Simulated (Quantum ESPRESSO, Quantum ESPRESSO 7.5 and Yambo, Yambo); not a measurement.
## LiBr (Fm-3m): G0W0 with and without spin-orbit coupling

Wanted: the effect of spin-orbit coupling on the quasiparticle gap of LiBr (Fm-3m).

Program: Quantum ESPRESSO 7.5 and Yambo 5.3.0. Level of theory: PBE and many-body steps on it, plane waves. Results are calculated unless marked as measured.

## 1. Starting point

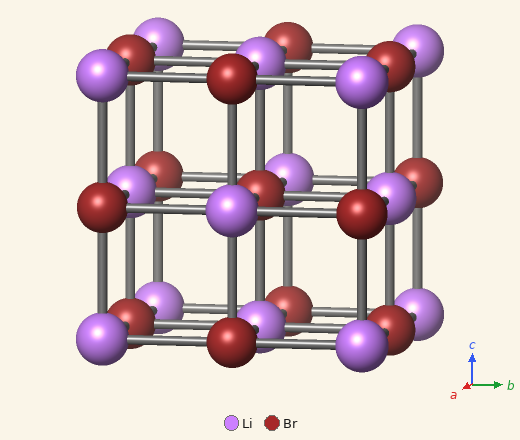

The starting structure, seen slightly off an axis (lithium purple, bromine red). This picture shows the conventional cell, with its axes. Some periodic images of atoms are drawn too.

The cell and positions come from the Crystallography Open Database and are kept as given unless a step says otherwise.

## 2. Empty states on the mesh, 4×4×4 mesh, 210 bands

This step: Quantum ESPRESSO 7.5; DFT, PBE, plane waves, norm-conserving pseudopotentials.

The sums over transitions need many empty states on a uniform mesh; this step solves for them.

pw.in reads:

```
&control
  calculation = 'nscf'
  prefix = 'x'
  outdir = 'o'
  pseudo_dir = 'pseudo'
/
&system
  ibrav = 0
  nat = 2
  ntyp = 2
  ecutwfc = 76.0
  nbnd = 210
  force_symmorphic = .true.
/
&electrons
  conv_thr = 1e-9
  electron_maxstep = 80
  diago_full_acc = .true.
  diago_thr_init = 5e-6
/
ATOMIC_SPECIES
  Li 6.94 Li.upf
  Br 79.904 Br.upf
CELL_PARAMETERS angstrom
  0.0000000000 2.7506500000 2.7506500000
  2.7506500000 0.0000000000 2.7506500000
  2.7506500000 2.7506500000 0.0000000000
ATOMIC_POSITIONS crystal
  Li 0.0000000000 0.0000000000 0.0000000000
  Br 0.5000000000 0.5000000000 0.5000000000
K_POINTS automatic
  4 4 4 0 0 0
```

Command:

```sh
$ OMP_NUM_THREADS=1 mpirun -n 4 pw.x -nk 4 -in pw.in > pw.out
```

Log:

```text
Program PWSCF v.7.5 starts

     This program is part of the open-source Quantum ESPRESSO suite
     for quantum simulation of materials; please cite
         "P. Giannozzi et al., J. Phys.:Condens. Matter 21 395502 (2009);
         "P. Giannozzi et al., J. Phys.:Condens. Matter 29 465901 (2017);
         "P. Giannozzi et al., J. Chem. Phys. 152 154105 (2020);
     in publications or presentations arising from this work. More details at

     Atomic positions and unit cell read from directory:
     o/x.save/

     Message from routine setup:
[...]
k =-0.3536-0.3536 0.3536 (  3142 PWs)   bands (ev):

[...]
72.0947  72.0947  72.3074  78.3033  78.9197  81.1973  81.1973  81.7034
     [... 15 further rows ...]
   159.2442 159.5918 160.0052 160.0052 160.0179 160.0179 160.1134 160.1134
   160.3893 160.5872

          k = 0.3536 0.0000 0.0000 (  3122 PWs)   bands (ev):

     [... further k-points ...]

     highest occupied, lowest unoccupied level (ev):     3.6882    8.6263

     XML data file, pseudopotentials, collected wavefunctions

=------------------------------------------------------------------------------=
   JOB DONE.
=------------------------------------------------------------------------------=
```

Run time: 15 s. Hardware: 4 MPI ranks of Arm Neoverse V1, shared host; peak memory 0.42 GiB; 60 s of CPU time.

This step gave:

```
gap                                                           : 4.938 eV
k of the valence top                                          : 0, 0, 0
k of the conduction bottom                                    : 0, 0, 0
least direct gap                                              : 4.938 eV
k points computed                                             : 8
lowest point of the top converged band, above the valence top : 156.8991 eV
```

On this mesh the gap is 4.938 eV.

The density comes from a self-consistent run that is not shown.

## 3. Conversion and set-up

This step: Yambo 5.3.0; conversion and set-up on PBE, plane waves, norm-conserving pseudopotentials.

The states are converted to the many-body program's format and the q mesh is built.

Command:

```sh
$ (cd o/x.save; p2y > p2y.log; mv SAVE ../..); yambo > setup.log
```

Log:

```text
 Yambo, version 5.3.0

 [02] CORE Variables Setup
 =========================

  [02.01] Unit cells
  ==================

  Cell kind             :  FCC
  Atoms in the cell     :  Li  Br
  number of Li atoms    :  1
  number of Br atoms    :  1

  List of atomic masses
  Mass of Li    :  6.940000
  Mass of Br    :  79.90400

  List of atomic coordinates    : [cc]
  Li1       :  0.000000  0.000000  0.000000  order 1
  Br1       :  5.197975  5.197975  5.197975  order 2

  Alat factors          :  5.197975  5.197975  5.197975 [a.u.]
  Direct lattice volume :  280.8876 [a.u.]
[...]
==========================================

 IBZ Q-points                                      :   8
 BZ  Q-points                                      :   64

 K/Q-points units:
 rlu = crystal or reduced units; cc = cartesian coordinates; iku = interal k-units

 Q [1]          [rlu]:  0.000000  0.000000  0.000000
 Q [2]          [rlu]: -0.97745E-17 -0.97745E-17  0.25000
 Q [3]          [rlu]:  0.19549E-16  0.19549E-16 -0.50000
[...]
Q [7]          [rlu]: -0.25816E-17 -0.50000     -0.50000
 Q [8]          [rlu]:  0.250000 -0.500000 -0.250000

  [03.01] X indexes
  =================

   [03.01.01] Sigma indexes
   ========================

 [06] Game Over & Game summary
```

## 4. Scalar-relativistic

Now the one-shot GW correction: screening in the RPA, then the self-energy of the levels asked for.

This step: G0W0 on PBE, plane waves, norm-conserving pseudopotentials.

gw1.in reads:

```
HF_and_locXC
gw0
dyson
ppa
em1d
rim_cut
RandQpts= 1000000
RandGvec= 1 RL
EXXRLvcs= 76 Ry
VXCRLvcs= 304 Ry
Chimod= "HARTREE"
% BndsRnXp
 1 | 210 |
%
NGsBlkXp= 17 Ry
% LongDrXp
 1 | 1 | 1 |
%
% GbndRnge
 1 | 210 |
%
DysSolver= "n"
ExtendOut
PPAPntXp= 27.21138 eV
% QPkrange
 1 | 1 | 9 | 12 |
%
```

Command:

```sh
$ OMP_NUM_THREADS=1 mpirun -n 4 yambo -F gw1.in -J gw1 -C gw1 > gw1.log
```

Log:

```text
 Yambo, version 5.3.0

 [02] CORE Variables Setup
 =========================

  [... cell, symmetries and grids as in the set-up ...]

  [02.05] Energies & Occupations
  ==============================

  [X] === General ===
  [X] Electronic Temperature                        :  0.000000  0.000000 [eV K]
  [X] Bosonic    Temperature                        :  0.000000  0.000000 [eV K]
  [X] Finite Temperature mode                       : no
  [X] El. density                                   :  0.48050E+24 [cm-3]
  [X] Fermi Level                                   :  3.688161 [eV]

  [X] === Gaps and Widths ===
  [X] Conduction Band Min                           :  4.938102 [eV]
  [X] Valence Band Max                              :  0.000000 [eV]
  [X] Filled Bands                                  :  10
  [X] Empty Bands                                   :   11  210
  [X] Direct Gap                                    :  4.938102 [eV]
  [X] Direct Gap localized at k                     :  1
  [X] Indirect Gap                                  :  4.938102 [eV]
  [X] Indirect Gap between kpts                     :  1  1
  [X] Last valence band width                       :  1.136711 [eV]
  [X] 1st conduction band width                     :  3.078079 [eV]

 [03] Transferred momenta grid and indexing
 ==========================================

 IBZ Q-points                                      :   8
 BZ  Q-points                                      :   64

 K/Q-points units:
 rlu = crystal or reduced units; cc = cartesian coordinates; iku = interal k-units

 Q [1]          [rlu]:  0.000000  0.000000  0.000000
 Q [2]          [rlu]: -0.97745E-17 -0.97745E-17  0.25000
 Q [3]          [rlu]:  0.19549E-16  0.19549E-16 -0.50000
 Q [4]          [rlu]:  0.12908E-17  0.25000      0.25000
 Q [5]          [rlu]:  0.21767E-16  0.25000      0.50000
 Q [6]          [rlu]:  0.19549E-16  0.25000     -0.25000
 Q [7]          [rlu]: -0.25816E-17 -0.50000     -0.50000
 Q [8]          [rlu]:  0.250000 -0.500000 -0.250000

 [04] Coloumb potential Random Integration (RIM)
 ===============================================

  [04.01] RIM initialization
  ==========================

  * Diagonal components only detected *

  8 x (sBL volume)        :  0.110387 [a.u.]
  sBZ random points       :  1000000
  Points outside the sBZ  :   7968281
  RL volume               :  0.883094 [a.u.]
  Integrated volume       :  0.886609 [a.u.]

  [04.02] RIM integrals
  =====================

  Gamma point sphere radius             :  0.087014 [a.u.]
  Points outside the sphere             :   800476
  [Int_sBZ(q=0) 1/q^2]*(Vol_sBZ)^(-1/3) =:  7.776341
                                 should be <:  7.795600

  Summary of Coulomb integrals for non-metallic bands |Q|[au] RIM/Bare

  Q [1] 0.100000E-4 0.997530 * Q [2] 0.261708 1.068455
  Q [4] 0.302194 1.066792 * Q [6] 0.427367 1.029758
  Q [5] 0.501132 1.022667 * Q [3] 0.523415 1.020719
  Q [7] 0.604388 1.017590 * Q [8] 0.675726 1.014588

 [05] Dipoles
 ============

  [05.01] Setup: observables and procedures
  =========================================

 [06] Dynamic Dielectric Matrix (PPA)
 ====================================

 [WR./gw1//ndb.pp]---------------------------------------------------------------
  Brillouin Zone Q/K grids (IBZ/BZ)                :    8   64    8   64
  RL vectors                                       :   3839 [WF]
  Coulomb cutoff potential                         : none
  Electronic Temperature                           :  0.000000 [K]
  Bosonic    Temperature                           :  0.000000 [K]
  PPA    diel. fun.  energies                      : Perdew, Burke & Ernzerhof(X)+Perdew, Burke & Ernzerhof(C)
  wavefunctions                                    : Perdew, Burke & Ernzerhof(X)+Perdew, Burke & Ernzerhof(C)
  Global Gauge                                     : length
  X matrix size                                    :   339
  X band range                                     :    1  210
  X e/h energy range                               : -1.000000 -1.000000 [eV]
  X Time ordering                                  : R
  X Hxc Kernel                                     : HARTREE
  X Drude frequency                                :  0.000000  0.000000
  X poles                                          :  100.0000 [o/o]
  RL vectors in the sum                            :   3839
  [r,Vnl] included                                 : yes
  Field direction                                  :  0.577350E-5  0.577350E-5  0.577350E-5
  BZ energy Double Grid                            : no
  BZ energy DbGd points                            : 0
  BZ Q point size factor                           : -1.000000
  X Optical Averaged directions                    : none

 [07] Local Exchange-Correlation + Non-Local Fock
 ================================================

 [VXC] Plane waves :  25125
 [EXS] Plane waves :   3215

 QP @ state[ 1 ] K range:  1  1
 QP @ state[ 1 ] b range:   9  12

 [xc] Functional : Perdew, Burke & Ernzerhof(X)+Perdew, Burke & Ernzerhof(C)
 [xc] LIBXC used to calculate xc functional
  PP Number of Atomic Species                      :  2
  NLCC RL compoments                               :  25125
  PP Number of Atomic Species                      :  2
  NLCC RL compoments                               :  25125

 [xc] E_xc :  -14.20358 [Ha]
      E_xc :  -28.40717 [Ry]

  Local XC kind (lXC) : Perdew, Burke & Ernzerhof(X)+Perdew, Burke & Ernzerhof(C)
  Non-Local XC kind (nlXC) : Hartree-Fock

  Corrections @ K [1] :  [eV]
 <9|nlXC|9> = -20.02596  0.16074E-16 <9|lXC|9> = -14.96863 -0.37763E-15
 <10|nlXC|10> = -20.02594 -0.16190E-16 <10|lXC|10> = -14.96863  0.18882E-15
 <11|nlXC|11> = -5.957623 -0.75241E-18 <11|lXC|11> = -9.798775 -0.56624E-15
 <12|nlXC|12> = -3.739665  0.89185E-18 <12|lXC|12> = -8.709830 -0.12333E-22

 [08] Dyson equation: Newton solver
 ==================================

  [08.01] G0W0 (W PPA)
  ====================

  [  GW  ] Bands range     :    1  210
  [GW/PPA] G damping       :  0.100000 [eV]

  QP @ state[ 1 ] K range:  1  1
  QP @ state[ 1 ] b range:   9  12

   Sc/G bands                                       :    1  210
   Sc/G damping                                     :  0.100000 ev
   Sc bands terminator                              : no
   Sx RL components                                 :   3215

   QP @ state[ 1 ] K range                          :  1  1
   QP @ state[ 1 ] b range                          :   9  12
   GF energies kind                                 : Perdew, Burke & Ernzerhof(X)+Perdew, Burke & Ernzerhof(C)
   GF WF`s kind                                     : Perdew, Burke & Ernzerhof(X)+Perdew, Burke & Ernzerhof(C)
   Xs energies kind                                 : Perdew, Burke & Ernzerhof(X)+Perdew, Burke & Ernzerhof(C)
   Xs WF`s kind                                     : Perdew, Burke & Ernzerhof(X)+Perdew, Burke & Ernzerhof(C)

 [11] Game Over & Game summary
```

This step gave:

| Item | Value |
| --- | --- |
| G0W0 gap on the points computed | 7.905 eV |
| starting gap on the mesh | 4.938 eV |
| k of the valence top | 0, 0, 0 |
| k of the conduction bottom | 0, 0, 0 |
| least direct G0W0 gap on the computed points | 7.905 eV |
| Z at the valence top | 0.8187 |
| Z at the conduction bottom | 0.8481 |

The gap on the mesh goes from 4.94 eV to 7.90 eV, a correction of +2.97 eV.

## 5. Empty states on the mesh, 4×4×4 mesh, 420 bands

This step: Quantum ESPRESSO 7.5; DFT, PBE with spin-orbit coupling, plane waves, norm-conserving pseudopotentials.

Changes to pw.in since step 2:

```diff
@@ -11,4 +11,6 @@
   ecutwfc = 76.0
-  nbnd = 210
+  nbnd = 420
   force_symmorphic = .true.
+  noncolin = .true.
+  lspinorb = .true.
 /
```

Command:

```sh
$ OMP_NUM_THREADS=1 mpirun -n 4 pw.x -nk 4 -in pw.in > pw.out
```

Log:

```text
[banner, memory and clock lines left out]
Program PWSCF v.7.5 starts

     Atomic positions and unit cell read from directory:
     o/x.save/

     Message from routine setup:
     using ibrav=0 with symmetry is DISCOURAGED, use correct ibrav instead

     G-vector sticks info

     bravais-lattice index     =            0
     lattice parameter (alat)  =       7.3510  a.u.
     unit-cell volume          =     280.8876 (a.u.)^3
     number of atoms/cell      =            2
     number of atomic types    =            2
     number of electrons       =        20.00
[...]
[... 41 further rows ...]
[...]
164.2303 164.2303 165.1991 165.1991

          k =-0.3536-0.3536 0.3536 (  3142 PWs)   bands (ev):

[...]
42.3434  42.3434  42.3435  42.3435  43.6098  43.6098  45.4637  45.4637
     [... 41 further rows ...]
   160.0059 160.0059 160.0286 160.0286 160.1123 160.1123 160.1144 160.1144
   160.3898 160.3898 160.5840 160.5840

          k = 0.3536 0.0000 0.0000 (  3122 PWs)   bands (ev):

     [... further k-points ...]

     highest occupied, lowest unoccupied level (ev):     3.8688    8.6300

     XML data file, pseudopotentials, collected wavefunctions
```

Elapsed: 92 s, on 4 MPI ranks; peak memory 1.1 GiB.

Numbers from this step:

- gap: 4.761 eV
- k of the valence top: 0, 0, 0
- k of the conduction bottom: 0, 0, 0
- least direct gap: 4.761 eV
- k points computed: 8
- lowest point of the top converged band, above the valence top: 156.7152 eV

On this mesh the gap is 4.761 eV.

The density comes from a self-consistent run that is not shown, made with spin-orbit coupling and fully relativistic files.

(Continued in part 2 of 2.)

[Paths, hosts, dates, memory and timing lines, banners, echoed tables and standing remarks are left out of the program output.]

[Logs are printed without paths, hosts, clocks, repeated set-up lines and the standing remarks that a program may print on its own settings, such as how far it seeks lower states.]

[Runs of the session that timed out or met a known fault of the program may be left out.]

[Hosts, paths, dates, database ids (printed as entryN), source tags and the programs' standing remarks are cut or masked in the printed files.]
